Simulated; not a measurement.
## Ga6N6F: geometry relaxation (part 1 of 5)

Ga6N6F (slab, 26 atoms in the cell), computed with DFT PBE+D3(BJ), scalar-relativistic, plane waves, PAW, no spin polarisation.

The structure derives from an entry of the Crystallography Open Database. The input holds or restrains some coordinates. Forces given for the steps count only the free coordinates. It belongs to a series of runs on one base structure; here: 1 F2 a cell, tilted, over a top N site. Figures and captions count atoms from 1; the log counts them from 0 in places.

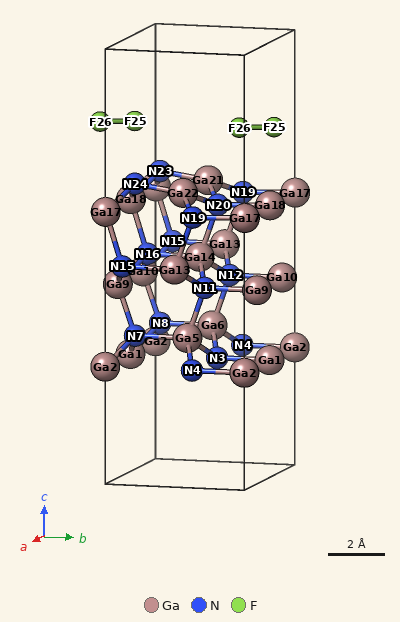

**Figure 1.** The starting structure (ball-and-stick view of the cell of the calculation, with the vacuum cut short, seen slightly off an axis; atoms are numbered from 1 in the order of the input). An atom can appear more than once, as a periodic image.

Input
```yaml
crystal:
  lattice:
    - [6.3931260411, 0.0, 0.0]
    - [0.0, 5.20857103, 0.0]
    - [0.0, 0.0, 24.5386778214]
  atoms:
    - { symbol: Ga, position: [0.5, 0.0008110332, 0.3260159352] }
    - { symbol: Ga, position: [0.0, 0.0008110332, 0.3260159352] }
    - { symbol: "N", position: [0.5, 0.6241889668, 0.3260159352] }
    - { symbol: "N", position: [0.0, 0.6241889668, 0.3260159352] }
    - { symbol: Ga, position: [0.75, 0.5008110332, 0.3636205799] }
    - { symbol: Ga, position: [0.25, 0.5008110332, 0.3636205799] }
    - { symbol: "N", position: [0.75, 0.1241889668, 0.3636205799] }
    - { symbol: "N", position: [0.25, 0.1241889668, 0.3636205799] }
    - { symbol: Ga, position: [0.75, 0.0008110332, 0.4388298693] }
    - { symbol: Ga, position: [0.25, 0.0008110332, 0.4388298693] }
    - { symbol: "N", position: [0.75, 0.6241889668, 0.4388298693] }
    - { symbol: "N", position: [0.25, 0.6241889668, 0.4388298693] }
    - { symbol: Ga, position: [0.0, 0.4985576276, 0.4742446973] }
    - { symbol: Ga, position: [0.5, 0.4985576276, 0.4742446973] }
    - { symbol: "N", position: [0.0, 0.1230416541, 0.4753938827] }
    - { symbol: "N", position: [0.5, 0.1230416541, 0.4753938827] }
    - { symbol: Ga, position: [0.0, 0.0043178432, 0.5550643974] }
    - { symbol: Ga, position: [0.5, 0.0043178432, 0.5550643974] }
    - { symbol: "N", position: [0.0, 0.6288801688, 0.5524330431] }
    - { symbol: "N", position: [0.5, 0.6288801688, 0.5524330431] }
    - { symbol: Ga, position: [0.25, 0.4696438624, 0.5779829653] }
    - { symbol: Ga, position: [0.75, 0.4696438624, 0.5779829653] }
    - { symbol: "N", position: [0.25, 0.1227596428, 0.5883632453] }
    - { symbol: "N", position: [0.75, 0.1227596428, 0.5883632453] }
    - { symbol: F, position: [0.75, 0.1227596428, 0.6812777868] }
    - { symbol: F, position: [0.9046488972, -0.0710235827, 0.6845094198] }
basis:
  ecutwfc: 420
kpoints:
  mp_grid: { grid: [3, 3, 1] }
hamiltonian:
  xc: pbe
  dispersion: d3bj
scf:
  occupations: { method: gaussian, width: 0.05 }
output:
  forces: true
  eigenvalues: true
  write_density: true
  write_potential: true
  elf: true
  volumetric_format: npy
relax:
  adjacent_minimum: "off"
  f_tol: 0.04
  max_steps: 100
  constraints: [{ sites: [0, 1, 2, 3, 4, 5, 6, 7, 8, 9, 10, 11] }]
efield:
  axis: 3
  dipole_correction: true
  ramp_width: 0.04
```

Command:
```bash
dft run input.yaml --threads 4 --pin off --max-ram 10240MiB --backend cpu --events-out ev --progress --plain --runs-dir out
```

Output
```
Engine: dft, aarch64-unknown-linux-gnu
Pseudopotentials: kind: paw
Pseudopotential: Ga, paw, valence charge 13, recommended cutoff 420 eV (normal), Ga.paw
Pseudopotential: N, paw, valence charge 5, recommended cutoff 420 eV (normal), N.paw
Pseudopotential: F, paw, valence charge 7, recommended cutoff 420 eV (normal), F.paw
Functional definition: PBE
  parameter kappa = 0.804
  parameter beta = 0.06672455060314922
  exchange = pbe_x(kappa = kappa, mu = beta*pi^2/3)
  correlation = pbe_c(beta = beta)
Crystal: 26 atoms, lattice volume = 817.115 Å³
Basis set: ecut = 420 eV, 15991 PW (Γ), exchange–correlation on 90×72×360 points (8 copies of the dense FFT grid, shifted against one another)
Bands: 141, of which v1, the nominal top of the filled ones, is band 115 counted from 1 (114 counted from 0)
Symmetry: 1 space group operations
Space group: P1 (ITA 1), of the structure as read, at distance tolerance 9.3e-5 Å
k-points: 5 of 9 (time reversal used)
Non-local potential: Ga, projectors of the file, l = 0: 2, l = 1: 2, l = 2: 3, l = 3: 1
Non-local potential: N, projectors of the file, l = 0: 2, l = 1: 2, l = 2: 1
Non-local potential: F, projectors of the file, l = 0: 2, l = 1: 2, l = 2: 1
PAW form: soft (Blöchl's): semilocal exchange-correlation on the pseudo side does not see the compensation charge
PAW one-centre angular grid: Ga, 590 points (default); XC on 64 Gauss nodes
PAW one-centre angular grid: N, 110 points (default); XC on 64 Gauss nodes
PAW one-centre angular grid: F, 110 points (default); XC on 64 Gauss nodes
Initial density: superposition of atomic densities (neutral atoms: chi_scale 0, normalization atom), corrected by the library's trained network
Initial wavefunctions: pseudopotential atomic-orbital guess
Functional: x = pbe(κ = 0.804, μ = 0.2195149727645171), c = pbe(β = 0.06672455060314922)
SCF iter   1: F=—  HF=-51622.822317 eV  |F-HF|=—  |Δ(HF+E_count)|=         —  Δρ=4.32e-3  dr2=2.30e-1  ethr=1.77e-3  p=-0.268 e·Å  D=-5.94e-2 V/Å  ΔV_dip=1.46 eV  dr2_dipole=3.32e-2  V_vac-E_F(+/−)=5.97/4.51 eV  ⟨swp⟩=6.6  Hψ=2847  notcnv=0  defer=75
efield: sawtooth ramp at fractional position 0.9853 (placed from the atoms, in the widest stretch of the axis that holds none; the zero of the levels goes with the place), width 0.0400; the density the first Hamiltonian is built on has a dipole p = -0.268 e·Å; the dipole correction subtracts the counter field D = -5.94e-2 V/Å, which shifts the + side's vacuum level by +1.46 eV against the − side's; the planar-averaged density in the ramp window peaks in size at 2.3e-5 e/Å³
preconditioner: auto → Resta (q_TF=auto, 2.209 Å⁻¹)  ε∞=2.6  [insulator: Δε(μ)=0.721 eV  Ē_g=15.499 eV  σ=0.050 eV  W_gap=1.00  n_scr=142 (ndim 8)  ℏωp=19.7 eV  f_vac=0.595  D(μ)=0.00/eV (n_scr^D=0)  ε∞_Penn≈2.6  vacuum switching on, ρ_ref=1.7e-2 e/Å³]
SCF iter   2: F=—  HF=-51622.768069 eV  |F-HF|=—  |Δ(HF+E_count)|=   5.42e-2  Δρ=4.49e-3  dr2=1.53e-1  ethr=1.00e-4  p=-0.116 e·Å  D=-2.56e-2 V/Å  ΔV_dip=0.63 eV  dr2_dipole=3.55e-2  V_vac-E_F(+/−)=5.66/5.03 eV  ⟨swp⟩=3.0  Hψ=1419  notcnv=0  defer=106
preconditioner: auto → LDOS  [insulator: Δε(μ)=0.100 eV  Ē_g=15.496 eV  σ=0.050 eV  W_gap=0.80  n_scr=142 (ndim 8)  ℏωp=19.7 eV  f_vac=0.595  D(μ)=4.23/eV (n_scr^D=6)  ε∞_Penn≈2.6  β→1.0]
SCF iter   3: F=—  HF=-51622.763577 eV  |F-HF|=—  |Δ(HF+E_count)|=   4.49e-3  Δρ=1.79e-3  dr2=4.72e-2  ethr=6.63e-5  p=-0.154 e·Å  D=-3.42e-2 V/Å  ΔV_dip=0.84 eV  dr2_dipole=6.27e-3  V_vac-E_F(+/−)=5.68/4.84 eV  ⟨swp⟩=2.0  Hψ=1197  notcnv=0  defer=106
SCF iter   4: F=—  HF=-51622.757579 eV  |F-HF|=—  |Δ(HF+E_count)|=   6.00e-3  Δρ=1.02e-3  dr2=1.39e-2  ethr=2.05e-5  p=-0.139 e·Å  D=-3.08e-2 V/Å  ΔV_dip=0.76 eV  dr2_dipole=4.21e-3  V_vac-E_F(+/−)=5.62/4.86 eV  ⟨swp⟩=2.0  Hψ=858  notcnv=0  defer=106
SCF iter   5: F=—  HF=-51622.754842 eV  |F-HF|=—  |Δ(HF+E_count)|=   2.74e-3  Δρ=3.03e-4  dr2=7.62e-4  ethr=6.03e-6  p=-0.115 e·Å  D=-2.54e-2 V/Å  ΔV_dip=0.62 eV  dr2_dipole=1.20e-4  V_vac-E_F(+/−)=5.59/4.97 eV  ⟨swp⟩=2.0  Hψ=802  notcnv=0  defer=106
SCF iter   6: F=—  HF=-51622.754839 eV  |F-HF|=—  |Δ(HF+E_count)|=   2.85e-6  Δρ=1.65e-4  dr2=3.25e-4  ethr=3.31e-7  p=-0.114 e·Å  D=-2.52e-2 V/Å  ΔV_dip=0.62 eV  dr2_dipole=8.73e-5  V_vac-E_F(+/−)=5.59/4.97 eV  ⟨swp⟩=2.0  Hψ=804  notcnv=0  defer=106
SCF iter   7: F=—  HF=-51622.754942 eV  |F-HF|=—  |Δ(HF+E_count)|=   1.03e-4  Δρ=1.50e-4  dr2=2.15e-4  ethr=1.41e-7  p=-0.113 e·Å  D=-2.50e-2 V/Å  ΔV_dip=0.61 eV  dr2_dipole=4.54e-5  V_vac-E_F(+/−)=5.59/4.97 eV  ⟨swp⟩=2.0  Hψ=1025  notcnv=0  defer=106
SCF iter   8: F=—  HF=-51622.754977 eV  |F-HF|=—  |Δ(HF+E_count)|=   3.50e-5  Δρ=8.02e-5  dr2=4.53e-5  ethr=9.33e-8  p=-0.111 e·Å  D=-2.46e-2 V/Å  ΔV_dip=0.60 eV  dr2_dipole=2.30e-6  V_vac-E_F(+/−)=5.58/4.98 eV  ⟨swp⟩=2.0  Hψ=1155  notcnv=0  defer=106
SCF iter   9: F=-51622.755071 eV  HF=-51622.755040 eV  |F-HF|=3.11e-5  |Δ(HF+E_count)|=   6.27e-5  Δρ=5.28e-5  dr2=1.96e-5  ethr=1.74e-8  p=-0.110 e·Å  D=-2.44e-2 V/Å  ΔV_dip=0.60 eV  dr2_dipole=3.89e-7  V_vac-E_F(+/−)=5.58/4.98 eV  ⟨swp⟩=27.0  Hψ=8319  notcnv=0
SCF 1 converged in 9 iterations: F = -51622.755071 eV  dr2 = 1.96e-5
  greatest PAW one-centre occupation: 0.996 electrons in one spin orbital (limit 2), on the Ga atom at site 20 (counted from 0), in its partial waves of l = 2
relax step   1: F+E_penalty+E_count = -51622.75507068 eV  Δ(F+E_penalty+E_count) = +0.000e0 eV  max|allowed force component| = 1.516e0 eV/Å  Δτ_max = 0.0000 Å  (9 SCF iters, dr2 threshold 4.00e-5 eV, accepted)
Initial density: handed on by an earlier stage of this run
Initial wavefunctions: those handed on with the density
iter 1 solved again at ethr=2.14e-4 eV; its pass at ethr=3.10e-3 eV (dr2=4.93e-1 eV) is discarded
SCF iter   1: F=—  HF=-51622.913351 eV  |F-HF|=—  |Δ(HF+E_count)|=         —  Δρ=2.16e-2  dr2=4.93e-1  ethr=2.14e-4  p=-0.110 e·Å  D=-2.44e-2 V/Å  ΔV_dip=0.60 eV  dr2_dipole=5.06e-4  V_vac-E_F(+/−)=5.62/5.02 eV  ⟨swp⟩=2.0  Hψ=2437  notcnv=0  defer=104
efield: sawtooth ramp at fractional position 0.9853 (handed on by an earlier solve), width 0.0400; the density the first Hamiltonian is built on has a dipole p = -0.110 e·Å; the dipole correction subtracts the counter field D = -2.44e-2 V/Å, which shifts the + side's vacuum level by +0.60 eV against the − side's; the planar-averaged density in the ramp window peaks in size at 9.1e-6 e/Å³
preconditioner: auto → LDOS  [insulator: Δε(μ)=0.133 eV  Ē_g=15.482 eV  σ=0.050 eV  W_gap=0.92  n_scr=142 (ndim 8)  ℏωp=19.7 eV  f_vac=0.595  D(μ)=1.99/eV (n_scr^D=4)  ε∞_Penn≈2.6  β→1.0]
SCF iter   2: F=—  HF=-51623.069111 eV  |F-HF|=—  |Δ(HF+E_count)|=   1.56e-1  Δρ=5.62e-3  dr2=1.05e-1  ethr=2.14e-4  p=-0.139 e·Å  D=-3.09e-2 V/Å  ΔV_dip=0.76 eV  dr2_dipole=4.99e-5  V_vac-E_F(+/−)=5.78/5.03 eV  ⟨swp⟩=2.2  Hψ=1203  notcnv=0  defer=104
SCF iter   3: F=—  HF=-51623.035857 eV  |F-HF|=—  |Δ(HF+E_count)|=   3.33e-2  Δρ=1.81e-3  dr2=1.56e-2  ethr=4.58e-5  p=-0.151 e·Å  D=-3.34e-2 V/Å  ΔV_dip=0.82 eV  dr2_dipole=1.12e-6  V_vac-E_F(+/−)=5.86/5.04 eV  ⟨swp⟩=2.0  Hψ=1373  notcnv=0  defer=104
SCF iter   4: F=—  HF=-51623.039042 eV  |F-HF|=—  |Δ(HF+E_count)|=   3.19e-3  Δρ=1.05e-3  dr2=6.02e-3  ethr=6.78e-6  p=-0.150 e·Å  D=-3.31e-2 V/Å  ΔV_dip=0.81 eV  dr2_dipole=7.75e-5  V_vac-E_F(+/−)=5.84/5.03 eV  ⟨swp⟩=2.0  Hψ=1244  notcnv=0  defer=104
SCF iter   5: F=—  HF=-51623.040917 eV  |F-HF|=—  |Δ(HF+E_count)|=   1.87e-3  Δρ=8.60e-4  dr2=4.26e-3  ethr=2.62e-6  p=-0.151 e·Å  D=-3.34e-2 V/Å  ΔV_dip=0.82 eV  dr2_dipole=2.27e-6  V_vac-E_F(+/−)=5.85/5.04 eV  ⟨swp⟩=2.0  Hψ=1090  notcnv=0  defer=104
SCF iter   6: F=—  HF=-51623.042490 eV  |F-HF|=—  |Δ(HF+E_count)|=   1.57e-3  Δρ=6.32e-4  dr2=2.48e-3  ethr=1.85e-6  p=-0.153 e·Å  D=-3.38e-2 V/Å  ΔV_dip=0.83 eV  dr2_dipole=1.71e-5  V_vac-E_F(+/−)=5.86/5.03 eV  ⟨swp⟩=2.0  Hψ=829  notcnv=0  defer=104
SCF iter   7: F=—  HF=-51623.043813 eV  |F-HF|=—  |Δ(HF+E_count)|=   1.32e-3  Δρ=3.39e-4  dr2=6.77e-4  ethr=1.08e-6  p=-0.153 e·Å  D=-3.40e-2 V/Å  ΔV_dip=0.83 eV  dr2_dipole=3.02e-6  V_vac-E_F(+/−)=5.87/5.03 eV  ⟨swp⟩=2.0  Hψ=947  notcnv=0  defer=104
SCF iter   8: F=—  HF=-51623.044418 eV  |F-HF|=—  |Δ(HF+E_count)|=   6.05e-4  Δρ=1.72e-4  dr2=2.17e-4  ethr=2.94e-7  p=-0.154 e·Å  D=-3.40e-2 V/Å  ΔV_dip=0.83 eV  dr2_dipole=9.48e-7  V_vac-E_F(+/−)=5.87/5.04 eV  ⟨swp⟩=2.0  Hψ=1162  notcnv=0  defer=104
SCF iter   9: F=—  HF=-51623.044623 eV  |F-HF|=—  |Δ(HF+E_count)|=   2.05e-4  Δρ=9.18e-5  dr2=6.57e-5  ethr=9.43e-8  p=-0.153 e·Å  D=-3.40e-2 V/Å  ΔV_dip=0.83 eV  dr2_dipole=6.97e-9  V_vac-E_F(+/−)=5.87/5.03 eV  ⟨swp⟩=2.0  Hψ=1103  notcnv=0  defer=104
SCF iter  10: F=-51623.044731 eV  HF=-51623.044714 eV  |F-HF|=1.67e-5  |Δ(HF+E_count)|=   9.10e-5  Δρ=3.56e-5  dr2=1.13e-5  ethr=2.86e-8  p=-0.153 e·Å  D=-3.39e-2 V/Å  ΔV_dip=0.83 eV  dr2_dipole=4.09e-7  V_vac-E_F(+/−)=5.87/5.04 eV  ⟨swp⟩=24.6  Hψ=8203  notcnv=0
SCF 2 converged in 10 iterations: F = -51623.044731 eV  dr2 = 1.13e-5
[... from here on the iterations of each SCF are left out, up to the last one ...]
relax step   2: F+E_penalty+E_count = -51623.04473059 eV  Δ(F+E_penalty+E_count) = -2.897e-1 eV  max|allowed force component| = 5.239e-1 eV/Å  Δτ_max = 0.1948 Å  (10 SCF iters, dr2 threshold 1.00e-4 eV, accepted)
[... from here on the SCF iterations and repeated set-up lines of each step are left out, up to the last step ...]
SCF 3 converged in 11 iterations: F = -51623.140302 eV  dr2 = 1.57e-6
relax step   3: F+E_penalty+E_count = -51623.14030173 eV  Δ(F+E_penalty+E_count) = -9.557e-2 eV  max|allowed force component| = 2.260e-1 eV/Å  Δτ_max = 0.1950 Å  (11 SCF iters, dr2 threshold 1.72e-5 eV, accepted)
SCF 4 converged in 12 iterations: F = -51623.182759 eV  dr2 = 2.98e-6
relax step   4: F+E_penalty+E_count = -51623.18275947 eV  Δ(F+E_penalty+E_count) = -4.246e-2 eV  max|allowed force component| = 1.506e-1 eV/Å  Δτ_max = 0.1905 Å  (12 SCF iters, dr2 threshold 6.10e-6 eV, accepted)
SCF 5 converged in 17 iterations: F = -51623.205107 eV  dr2 = 6.74e-7
relax step   5: F+E_penalty+E_count = -51623.20510700 eV  Δ(F+E_penalty+E_count) = -2.235e-2 eV  max|allowed force component| = 1.786e-1 eV/Å  Δτ_max = 0.1908 Å  (17 SCF iters, dr2 threshold 4.22e-6 eV, accepted)
SCF 6 converged in 15 iterations: F = -51623.222352 eV  dr2 = 4.40e-6
relax step   6: F+E_penalty+E_count = -51623.22235194 eV  Δ(F+E_penalty+E_count) = -1.724e-2 eV  max|allowed force component| = 8.089e-2 eV/Å  Δτ_max = 0.2000 Å  (15 SCF iters, dr2 threshold 1.42e-5 eV, accepted)
SCF 7 converged in 19 iterations: F = -51623.234660 eV  dr2 = 6.49e-8
relax step   7: F+E_penalty+E_count = -51623.23466042 eV  Δ(F+E_penalty+E_count) = -1.231e-2 eV  max|allowed force component| = 4.825e-2 eV/Å  Δτ_max = 0.1906 Å  (19 SCF iters, accepted)
SCF 8 converged in 19 iterations: F = -51623.248962 eV  dr2 = 5.01e-10
relax step   8: F+E_penalty+E_count = -51623.24896229 eV  Δ(F+E_penalty+E_count) = -1.430e-2 eV  max|allowed force component| = 5.023e-2 eV/Å  Δτ_max = 0.1950 Å  (19 SCF iters, accepted)
SCF 9 converged in 16 iterations: F = -51623.268341 eV  dr2 = 8.46e-8
relax step   9: F+E_penalty+E_count = -51623.26834096 eV  Δ(F+E_penalty+E_count) = -1.938e-2 eV  max|allowed force component| = 5.816e-2 eV/Å  Δτ_max = 0.1943 Å  (16 SCF iters, accepted)
SCF 10 converged in 12 iterations: F = -51623.295454 eV  dr2 = 3.16e-6
relax step  10: F+E_penalty+E_count = -51623.29545389 eV  Δ(F+E_penalty+E_count) = -2.711e-2 eV  max|allowed force component| = 1.180e-1 eV/Å  Δτ_max = 0.1949 Å  (12 SCF iters, dr2 threshold 3.38e-6 eV, accepted)
SCF 11 converged in 11 iterations: F = -51623.337682 eV  dr2 = 8.43e-6
relax step  11: F+E_penalty+E_count = -51623.33768233 eV  Δ(F+E_penalty+E_count) = -4.223e-2 eV  max|allowed force component| = 2.158e-1 eV/Å  Δτ_max = 0.1978 Å  (11 SCF iters, dr2 threshold 1.39e-5 eV, accepted)
SCF 12 converged in 11 iterations: F = -51623.404954 eV  dr2 = 9.67e-6
relax step  12: F+E_penalty+E_count = -51623.40495414 eV  Δ(F+E_penalty+E_count) = -6.727e-2 eV  max|allowed force component| = 4.030e-1 eV/Å  Δτ_max = 0.1966 Å  (11 SCF iters, dr2 threshold 4.66e-5 eV, accepted)
SCF 13 converged in 11 iterations: F = -51623.510173 eV  dr2 = 4.67e-5
relax step  13: F+E_penalty+E_count = -51623.51017307 eV  Δ(F+E_penalty+E_count) = -1.052e-1 eV  max|allowed force component| = 6.763e-1 eV/Å  Δτ_max = 0.1947 Å  (11 SCF iters, dr2 threshold 1.00e-4 eV, accepted)
SCF 14 converged in 11 iterations: F = -51623.660852 eV  dr2 = 2.67e-5
relax step  14: F+E_penalty+E_count = -51623.66085171 eV  Δ(F+E_penalty+E_count) = -1.507e-1 eV  max|allowed force component| = 9.661e-1 eV/Å  Δτ_max = 0.1943 Å  (11 SCF iters, dr2 threshold 1.00e-4 eV, accepted)
SCF 15 converged in 13 iterations: F = -51623.826579 eV  dr2 = 1.01e-5
relax step  15: F+E_penalty+E_count = -51623.82657937 eV  Δ(F+E_penalty+E_count) = -1.657e-1 eV  max|allowed force component| = 1.068e0 eV/Å  Δτ_max = 0.1931 Å  (13 SCF iters, dr2 threshold 1.00e-4 eV, accepted)
SCF 16 converged in 12 iterations: F = -51623.970772 eV  dr2 = 5.27e-5
relax step  16: F+E_penalty+E_count = -51623.97077199 eV  Δ(F+E_penalty+E_count) = -1.442e-1 eV  max|allowed force component| = 1.077e0 eV/Å  Δτ_max = 0.1262 Å  (12 SCF iters, dr2 threshold 1.00e-4 eV, accepted)
SCF 17 converged in 13 iterations: F = -51624.091214 eV  dr2 = 6.10e-5
relax step  17: F+E_penalty+E_count = -51624.09121434 eV  Δ(F+E_penalty+E_count) = -1.204e-1 eV  max|allowed force component| = 1.030e0 eV/Å  Δτ_max = 0.1207 Å  (13 SCF iters, dr2 threshold 1.00e-4 eV, accepted)
SCF 18 converged in 15 iterations: F = -51624.181832 eV  dr2 = 1.49e-5
relax step  18: F+E_penalty+E_count = -51624.18183220 eV  Δ(F+E_penalty+E_count) = -9.062e-2 eV  max|allowed force component| = 1.951e0 eV/Å  Δτ_max = 0.1944 Å  (15 SCF iters, dr2 threshold 1.00e-4 eV, accepted)
SCF 19 converged in 13 iterations: F = -51624.353175 eV  dr2 = 6.03e-5
relax step  19: F+E_penalty+E_count = -51624.35317520 eV  Δ(F+E_penalty+E_count) = -1.713e-1 eV  max|allowed force component| = 2.969e-1 eV/Å  Δτ_max = 0.1948 Å  (13 SCF iters, dr2 threshold 1.00e-4 eV, accepted)
SCF 20 converged in 14 iterations: F = -51624.430808 eV  dr2 = 3.58e-6
relax step  20: F+E_penalty+E_count = -51624.43080789 eV  Δ(F+E_penalty+E_count) = -7.763e-2 eV  max|allowed force component| = 3.142e-1 eV/Å  Δτ_max = 0.1947 Å  (14 SCF iters, dr2 threshold 5.51e-6 eV, accepted)
SCF 21 converged in 17 iterations: F = -51624.524058 eV  dr2 = 7.39e-7
relax step  21: F+E_penalty+E_count = -51624.52405829 eV  Δ(F+E_penalty+E_count) = -9.325e-2 eV  max|allowed force component| = 4.336e-1 eV/Å  Δτ_max = 0.1981 Å  (17 SCF iters, dr2 threshold 6.17e-6 eV, accepted)
SCF 22 converged in 13 iterations: F = -51624.648461 eV  dr2 = 7.67e-6
relax step  22: F+E_penalty+E_count = -51624.64846083 eV  Δ(F+E_penalty+E_count) = -1.244e-1 eV  max|allowed force component| = 6.160e-1 eV/Å  Δτ_max = 0.1950 Å  (13 SCF iters, dr2 threshold 1.00e-4 eV, accepted)
SCF 23 converged in 14 iterations: F = -51624.824141 eV  dr2 = 6.85e-5
relax step  23: F+E_penalty+E_count = -51624.82414101 eV  Δ(F+E_penalty+E_count) = -1.757e-1 eV  max|allowed force component| = 8.959e-1 eV/Å  Δτ_max = 0.1950 Å  (14 SCF iters, dr2 threshold 1.00e-4 eV, accepted)
SCF 24 converged in 18 iterations: F = -51625.078406 eV  dr2 = 2.91e-5
relax step  24: F+E_penalty+E_count = -51625.07840575 eV  Δ(F+E_penalty+E_count) = -2.543e-1 eV  max|allowed force component| = 1.314e0 eV/Å  Δτ_max = 0.1950 Å  (18 SCF iters, dr2 threshold 1.00e-4 eV, accepted)
SCF 25 converged in 12 iterations: F = -51625.447356 eV  dr2 = 8.36e-5
relax step  25: F+E_penalty+E_count = -51625.44735635 eV  Δ(F+E_penalty+E_count) = -3.690e-1 eV  max|allowed force component| = 1.894e0 eV/Å  Δτ_max = 0.1926 Å  (12 SCF iters, dr2 threshold 1.00e-4 eV, accepted)
SCF 26 converged in 14 iterations: F = -51625.952060 eV  dr2 = 9.85e-6
relax step  26: F+E_penalty+E_count = -51625.95206035 eV  Δ(F+E_penalty+E_count) = -5.047e-1 eV  max|allowed force component| = 2.307e0 eV/Å  Δτ_max = 0.1949 Å  (14 SCF iters, dr2 threshold 1.00e-4 eV, accepted)
SCF 27 converged in 11 iterations: F = -51626.301367 eV  dr2 = 2.13e-5
relax step  27: F+E_penalty+E_count = -51626.30136732 eV  Δ(F+E_penalty+E_count) = -3.493e-1 eV  max|allowed force component| = 2.384e0 eV/Å  Δτ_max = 0.2000 Å  (11 SCF iters, dr2 threshold 1.00e-4 eV, accepted)
SCF 28 converged in 7 iterations: F = -51627.040618 eV  dr2 = 1.17e-5
relax step  28: F+E_penalty+E_count = -51627.04061781 eV  Δ(F+E_penalty+E_count) = -7.393e-1 eV  max|allowed force component| = 2.407e0 eV/Å  Δτ_max = 0.1936 Å  (7 SCF iters, dr2 threshold 1.00e-4 eV, accepted)
SCF 29 converged in 6 iterations: F = -51627.629831 eV  dr2 = 3.21e-5
```

Run time: the PBE+D3(BJ) relaxation behind this (26 atoms in its input) took 24 min of wall time on 4 threads of Arm Neoverse V1, with a peak memory of 2.5 GiB. The host was shared with other jobs. The program was a development build.
